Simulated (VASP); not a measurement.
## TaAgO3: the band gap up a ladder of functionals

Wanted: bands and gap of TaAgO3 from one functional after another. The levels: LDA, PBEsol, r2SCAN, TB-mBJ, AM05, SCAN, HSE06, PBEsol + SOC and TB-mBJ + SOC. The start is a cell from a database of measured crystal structures.

Method: LDA; plane waves and PAW (Ta_pv, Ag, O), in the first sound run; inputs show where later runs differ, in VASP 6.6.1.

### Step 1. The structure

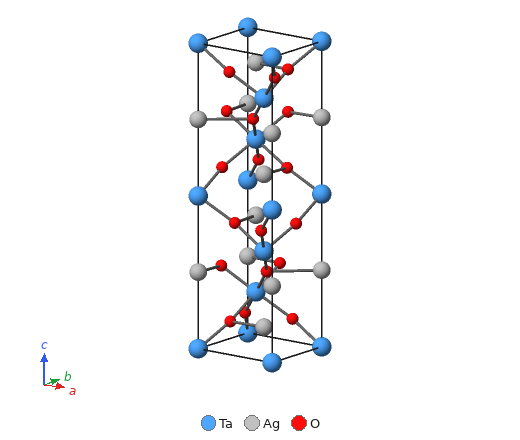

The starting structure, seen slightly off an axis (tantalum blue, silver light grey, oxygen red). This picture shows the conventional cell, with its axes. Bonds to atoms that aren't drawn are left out. Some periodic images of atoms are drawn too.

### Step 2. Bands with LDA, k 3×3×3

The mesh alone shows little of the dispersion and can miss band extrema, so KPOINTS_OPT adds a path through the symmetry points after the self-consistent cycle. LDA, the lowest rung, knows the local density alone.

File INCAR:

```
SYSTEM = TaAgO3
PREC = Accurate
ENCUT = 520
EDIFF = 1E-06
NELM = 100
ISMEAR = 0
SIGMA = 0.02
LREAL = .FALSE.
ALGO = Normal
GGA = CA
NBANDS = 64
LASPH = .TRUE.
LORBIT = 11
LWAVE = .FALSE.
LCHARG = .FALSE.
KPAR = 2
NCORE = 4
```

File POSCAR:

```
TaAgO3
1.0
    2.7640500000      1.5958250116      4.5719666667
   -2.7640500000      1.5958250116      4.5719666667
    0.0000000000     -3.1916500231      4.5719666667
Ta Ag O
2 2 6
Direct
    0.0000000000      0.0000000000      0.0000000000
    0.5000000000      0.5000000000      0.5000000000
    0.2492000000      0.2492000000      0.2492000000
    0.7492000000      0.7492000000      0.7492000000
    0.8108000000      0.7009000000      0.2413000000
    0.2413000000      0.8108000000      0.7009000000
    0.7009000000      0.2413000000      0.8108000000
    0.7413000000      0.2009000000      0.3108000000
    0.2009000000      0.3108000000      0.7413000000
    0.3108000000      0.7413000000      0.2009000000
```

File KPOINTS:

```
Automatic mesh
0
Gamma
3 3 3
0 0 0
```

File KPOINTS_OPT:

```
Line mode
12
Line-mode
Reciprocal
  0.00000000   0.00000000   0.00000000 GAMMA
  0.50000000   0.00000000   0.00000000 L

  0.50000000   0.00000000   0.00000000 L
  0.50000000   0.24788857  -0.24788857 B1

  0.75211143   0.50000000   0.24788857 B
  0.50000000   0.50000000   0.50000000 Z

  0.50000000   0.50000000   0.50000000 Z
  0.00000000   0.00000000   0.00000000 GAMMA

  0.00000000   0.00000000   0.00000000 GAMMA
  0.37394429   0.00000000  -0.37394429 X

  0.62605571   0.37394429   0.00000000 Q
  0.50000000   0.50000000   0.00000000 F

  0.50000000   0.50000000   0.00000000 F
  0.62605571   0.62605571   0.24788857 P1

  0.62605571   0.62605571   0.24788857 P1
  0.50000000   0.50000000   0.50000000 Z

  0.50000000   0.00000000   0.00000000 L
  0.75211143   0.37394429   0.37394429 P
```

The projector-augmented-wave data sets are Ta_pv, Ag and O (PBE family, release 64).

Run with:

```bash
$ mpirun -np 8 vasp_std
```

What it wrote:

```text
[banner, memory and clock lines left out]
running    8 mpi-ranks, on    1 nodes
 distrk:  each k-point on    4 cores,    2 groups
 distr:  one band on    4 cores,    1 groups

 POSCAR found type information on POSCAR TaAgO
 POSCAR found :  3 types and      10 ions
|                                                                             |
|               ----> ADVICE to this user running VASP <----                  |
|                                                                             |
|     You enforced a specific xc type in the INCAR file but a different       |
|     [... a line on the potential file left out ...]
|     I HOPE YOU KNOW WHAT YOU ARE DOING!                                     |
|                                                                             |

 LDA part: xc-table for (Slater(with rela. corr.)+CA(PZ))
 , standard interpolation
 POSCAR, INCAR and KPOINTS ok, starting setup
 FFT: planning ... GRIDC
 FFT: planning ... GRID_SOFT
 FFT: planning ... GRID
 WAVECAR not read
 entering main loop
       N       E                     dE             d eps       ncg     rms          rms(c)
DAV:   1     0.682244773266E+03    0.68224E+03   -0.41317E+04   768   0.128E+03
DAV:   2    -0.485047689911E+02   -0.73075E+03   -0.67943E+03   856   0.365E+02
DAV:   3    -0.102373100480E+03   -0.53868E+02   -0.53037E+02   912   0.101E+02
DAV:   4    -0.102952540821E+03   -0.57944E+00   -0.57872E+00   848   0.111E+01
DAV:   5    -0.102957184811E+03   -0.46440E-02   -0.46438E-02   912   0.938E-01    0.495E+01
DAV:   6    -0.883661574555E+02    0.14591E+02   -0.33567E+01   816   0.370E+01    0.179E+01
DAV:   7    -0.878085557888E+02    0.55760E+00   -0.32450E+00   864   0.111E+01    0.143E+01
DAV:   8    -0.877381760391E+02    0.70380E-01   -0.18682E+00   832   0.645E+00    0.690E+00
DAV:   9    -0.876109921210E+02    0.12718E+00   -0.21802E-01   824   0.256E+00    0.873E-01
DAV:  10    -0.876036972021E+02    0.72949E-02   -0.40005E-02   864   0.900E-01    0.585E-01
DAV:  11    -0.876032746364E+02    0.42257E-03   -0.15748E-03   880   0.244E-01    0.157E-01
DAV:  12    -0.876032008800E+02    0.73756E-04   -0.17366E-04   840   0.706E-02    0.885E-02
DAV:  13    -0.876031743921E+02    0.26488E-04   -0.13494E-04   872   0.522E-02    0.108E-02
DAV:  14    -0.876031732724E+02    0.11198E-05   -0.46601E-06   824   0.109E-02    0.253E-03
DAV:  15    -0.876031732558E+02    0.16596E-07   -0.41633E-07   480   0.306E-03
   1 F= -.87603173E+02 E0= -.87603173E+02  d E =-.838547E-55
 Start KPOINTS_OPT (optional k-point list driver)
k-point batch [1-6\108]
       N       E                     dE             ncg
DAV:   1     0.171725525265E+04   -0.23197E+03      768
DAV:   2    -0.249530550862E+04   -0.42126E+04      864
DAV:   3    -0.279326805818E+04   -0.29796E+03      896
DAV:   4    -0.279689891753E+04   -0.36309E+01      912
DAV:   5    -0.279693869521E+04   -0.39778E-01      840
DAV:   6    -0.279693942740E+04   -0.73219E-03      904
DAV:   7    -0.279693944768E+04   -0.20276E-04      840
DAV:   8    -0.279693944822E+04   -0.53968E-06      664
[...]
k-point batch [103-108\108]
       N       E                     dE             ncg
DAV:   1     0.179655453775E+04   -0.10327E+05      768
DAV:   2    -0.251186439101E+04   -0.43084E+04      864
DAV:   3    -0.281673816313E+04   -0.30487E+03      888
DAV:   4    -0.282037027377E+04   -0.36321E+01      888
DAV:   5    -0.282040003908E+04   -0.29765E-01      840
DAV:   6    -0.282040039908E+04   -0.36000E-03      888
DAV:   7    -0.282040040913E+04   -0.10046E-04      800
DAV:   8    -0.282040040950E+04   -0.37511E-06      688
```

Wall time 41 s (8 MPI ranks of Intel Xeon 6975P-C (Granite Rapids), shared host); peak memory 1.4 GiB.

The logs omit lines about the potential files and the build; timing stands in the text.

Parts of OUTCAR (step 2):

```text
ion  position               nearest neighbor table
   1  0.000  0.000  0.000-   7 1.94   6 1.94   5 1.94  10 2.03   8 2.03   9 2.03   4 3.39   4 3.39
                             4 3.39   3 3.39   3 3.39   3 3.39   3 3.42   4 3.44
   2  0.500  0.500  0.500-   8 1.94  10 1.94   9 1.94   6 2.03   7 2.03   5 2.03   3 3.39   3 3.39
                             3 3.39   4 3.39   4 3.39   4 3.39   4 3.42   3 3.44
   3  0.249  0.249  0.249-   5 2.46   7 2.46   6 2.46   2 3.39   2 3.39   2 3.39   1 3.39   1 3.39
                             1 3.39   1 3.42   2 3.44
   4  0.749  0.749  0.749-   9 2.46   8 2.46  10 2.46   1 3.39   1 3.39   1 3.39   2 3.39   2 3.39
                             2 3.39   2 3.42   1 3.44
   5  0.811  0.701  0.241-   1 1.94   2 2.03   3 2.46
   6  0.241  0.811  0.701-   1 1.94   2 2.03   3 2.46
   7  0.701  0.241  0.811-   1 1.94   2 2.03   3 2.46
   8  0.741  0.201  0.311-   2 1.94   1 2.03   4 2.46
   9  0.201  0.311  0.741-   2 1.94   1 2.03   4 2.46
  10  0.311  0.741  0.201-   2 1.94   1 2.03   4 2.46

  LATTYP: Found a trigonal (rhomboedric) cell.
 ALAT       =     5.5757967208
 COS(alpha) =     0.5085176556

 Subroutine GETGRP returns: Found  6 space group operations
 (whereof  3 operations were pure point group operations)

The static configuration has the point symmetry C_3 .
 The point group associated with its full space group is C_3v.

 Found      6 irreducible k-points:

   k-points           NKPTS =      6   k-points in BZ     NKDIM =      6   number of bands    NBANDS=     64

   dimension x,y,z NGX =    42 NGY =   42 NGZ =   42
   dimension x,y,z NGXF=    84 NGYF=   84 NGZF=   84

   ENCUT  =  520.0 eV  38.22 Ry    6.18 a.u.  10.37 10.37 10.37*2*pi/ulx,y,z

   NELECT =      80.0000    total number of electrons

 k-points in reciprocal lattice and weights: Automatic mesh
   0.00000000  0.00000000  0.00000000       0.037
   0.33333333  0.00000000 -0.00000000       0.222
   0.33333333  0.33333333 -0.00000000       0.222
  -0.33333333  0.33333333  0.00000000       0.222
   0.33333333  0.33333333  0.33333333       0.074
  -0.33333333  0.33333333  0.33333333       0.222

 average (electrostatic) potential at core
       1 -38.7541       2 -38.7541       3 -72.2629       4 -72.2629       5 -70.2397
       6 -70.2397       7 -70.2397       8 -70.2397       9 -70.2397      10 -70.2397

 E-fermi :   3.7874

 k-point     1 :       0.0000    0.0000    0.0000
  band No.  band energies     occupation
    ...
     36       2.8629      2.00000
     37       2.8629      2.00000
     38       3.0750      2.00000
     39       3.4723      2.00000
     40       3.4723      2.00000
     41       5.6392      0.00000
     42       5.7447      0.00000
     43       5.7447      0.00000
     44       5.8241      0.00000
     45       7.6201      0.00000
    ...

 k-point     2 :       0.3333    0.0000   -0.0000
  band No.  band energies     occupation
    ...
     36       3.1570      2.00000
     37       3.1838      2.00000
     38       3.2209      2.00000
     39       3.4987      2.00000
     40       3.5676      2.00000
     41       6.3041      0.00000
     42       6.7489      0.00000
     43       6.8905      0.00000
     44       7.7168      0.00000
     45       8.0637      0.00000
    ...

 k-point     3 :       0.3333    0.3333   -0.0000
  band No.  band energies     occupation
    ...
     36       3.1798      2.00000
     37       3.2681      2.00000
     38       3.3400      2.00000
     39       3.4299      2.00000
     40       3.4957      2.00000
     41       5.5897      0.00000
     42       7.3351      0.00000
     43       7.4357      0.00000
     44       7.7709      0.00000
     45       8.1684      0.00000
    ...

  Total       -3.3504974     -3.3504974     -2.4230400      0.0000000     -0.0000000      0.0000000
  in kB      -44.3643782    -44.3643782    -32.0837925      0.0000000     -0.0000000      0.0000000
  external PRESSURE =     -40.2708497 kB  Pullay stress =       0.0000000 kB

  energy-cutoff  :      520.00
  volume of cell :      121.00
      direct lattice vectors                 reciprocal lattice vectors
     2.764050000  1.595825012  4.571966667     0.180893978  0.104439187  0.072908085
    -2.764050000  1.595825012  4.571966667    -0.180893978  0.104439187  0.072908085
     0.000000000 -3.191650023  4.571966667     0.000000000 -0.208878374  0.072908085

 POSITION                                       TOTAL-FORCE (eV/Angst)
 -----------------------------------------------------------------------------------
      0.00000      0.00000      0.00000         0.000000      0.000000      0.318838
      0.00000      0.00000      6.85795         0.000000      0.000000      0.318838
      0.00000      0.00000      3.41800         0.000000     -0.000000     -0.015477
      0.00000      0.00000     10.27595         0.000000     -0.000000     -0.015477
      0.30377      1.64226      8.01466         0.249961     -0.732567     -0.101120
     -1.57413     -0.55806      8.01466         0.509441      0.582756     -0.101120
      1.27036     -1.08420      8.01466        -0.759402      0.149811     -0.101120
      1.49369      0.51162      5.72867         0.759402      0.149811     -0.101120
     -0.30377     -1.54939      5.72867        -0.249961     -0.732567     -0.101120
     -1.18992      1.03777      5.72867        -0.509441      0.582756     -0.101120
 -----------------------------------------------------------------------------------
    total drift:                                0.000000      0.000000     -0.001708

  FREE ENERGIE OF THE ION-ELECTRON SYSTEM (eV)
  ---------------------------------------------------
  free  energy   TOTEN  =       -87.6031732558 eV

  energy  without entropy=      -87.6031732558  energy(sigma->0) =      -87.60317326

 total charge
# of ion       s       p       d       tot
------------------------------------------
    1        0.349   6.366   2.093   8.808
    2        0.349   6.366   2.093   8.808
    3        0.168   0.141   9.385   9.694
    4        0.168   0.141   9.385   9.694
    5        1.556   3.475   0.000   5.031
    6        1.556   3.475   0.000   5.031
    7        1.556   3.475   0.000   5.031
    8        1.556   3.475   0.000   5.031
    9        1.556   3.475   0.000   5.031
   10        1.556   3.475   0.000   5.031
--------------------------------------------------
tot         10.371  33.866  22.957  67.194

[... 3 further parts left out ...]
```

Spin-orbit coupling is off here; with elements this heavy it splits and shifts levels by tenths of an eV or more. The PAW data sets were made with PBE, though LDA sets exist; this is a small mismatch. At this level the cell is under a tension of 4.0 GPa, so at these settings it is away from equilibrium.

Numbers from this step:

* SCF cycles: 15
* electrons: 80
* bands: 64
* irreducible k-points: 6
* symmetry operations: 6
* free energy (TOTEN): -87.6032 eV
* Fermi energy: 3.787 eV
* pressure: -4.027 GPa
* metallic: no
* least gap on mesh and path: 1.899 eV
* least direct gap on mesh and path: 1.992 eV
* valence top at k: 0.5917, 0.1360, 0.1360
* conduction bottom at k: 0.5, 0.5, 0
* least direct gap at k: 0.5, 0.5, 0

The electronic bands at the labelled points (eV, zero at the valence-band top; v1 is the highest filled band, c1 the lowest empty one):

```csv
point,v4,v3,v2,v1,c1,c2,c3,c4
Γ,-0.78,-0.57,-0.17,-0.17,2.00,2.10,2.10,2.18
L,-0.26,-0.26,-0.07,-0.07,3.42,3.42,4.05,4.05
B1,-0.39,-0.39,-0.21,-0.21,3.23,3.23,4.31,4.31
jump to B,-0.39,-0.39,-0.21,-0.21,3.23,3.23,4.31,4.31
Z,-0.23,-0.23,-0.23,-0.23,3.37,3.37,4.24,4.24
Γ,-0.78,-0.57,-0.17,-0.17,2.00,2.10,2.10,2.18
X,-0.48,-0.29,-0.20,-0.11,2.65,3.90,4.07,4.25
jump to Q,-0.48,-0.29,-0.20,-0.11,2.65,3.90,4.07,4.25
F,-0.21,-0.19,-0.12,-0.09,1.90,3.97,4.24,4.44
P1,-0.48,-0.24,-0.24,-0.09,2.65,3.94,4.08,4.47
Z,-0.23,-0.23,-0.23,-0.23,3.37,3.37,4.24,4.24
jump to L,-0.26,-0.26,-0.07,-0.07,3.42,3.42,4.05,4.05
P,-0.48,-0.24,-0.24,-0.09,2.65,3.94,4.08,4.47
```

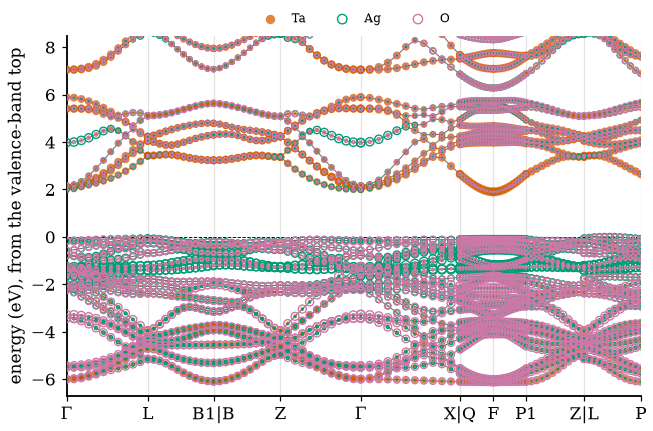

Electronic bands along the path; dots are coloured as in the legend, and their area grows with the weight.

Force by atom:

```csv
atom,x (eV/Å),y (eV/Å),z (eV/Å),size
Ta1,0.000,0.000,0.319,0.319
Ta2,0.000,0.000,0.319,0.319
Ag3,0.000,0.000,-0.015,0.015
Ag4,0.000,0.000,-0.015,0.015
O5,0.250,-0.733,-0.101,0.781
O6,0.509,0.583,-0.101,0.781
O7,-0.759,0.150,-0.101,0.781
O8,0.759,0.150,-0.101,0.781
O9,-0.250,-0.733,-0.101,0.781
O10,-0.509,0.583,-0.101,0.781
```

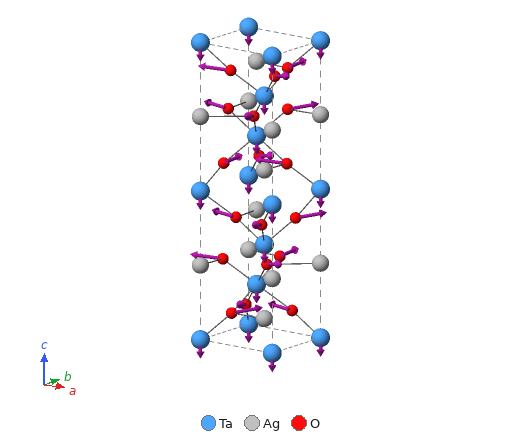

Force as arrows, the longest 0.781 eV/Å. Bonds to atoms that aren't drawn are left out. Some periodic images of atoms are drawn too.

The gap is 1.90 eV, indirect.

(Continued in part 2 of 5.)

[Lines on the potential files, build, host, timing and source positions are cut from VASP's logs without a mark.]

[Logs are printed without paths, hosts, clocks, repeated set-up lines and the standing remarks that a program may print on its own settings, such as how far it seeks lower states.]

[Hosts, paths, dates, database ids (printed as entryN), source tags and the programs' standing remarks are cut or masked in the printed files.]

[A measured line is paired with the nearest computed mode of its activity, which favours agreement.]

[In band tables of VASP the shares of atoms and orbitals are scaled to a sum of 1 inside the atoms' spheres.]
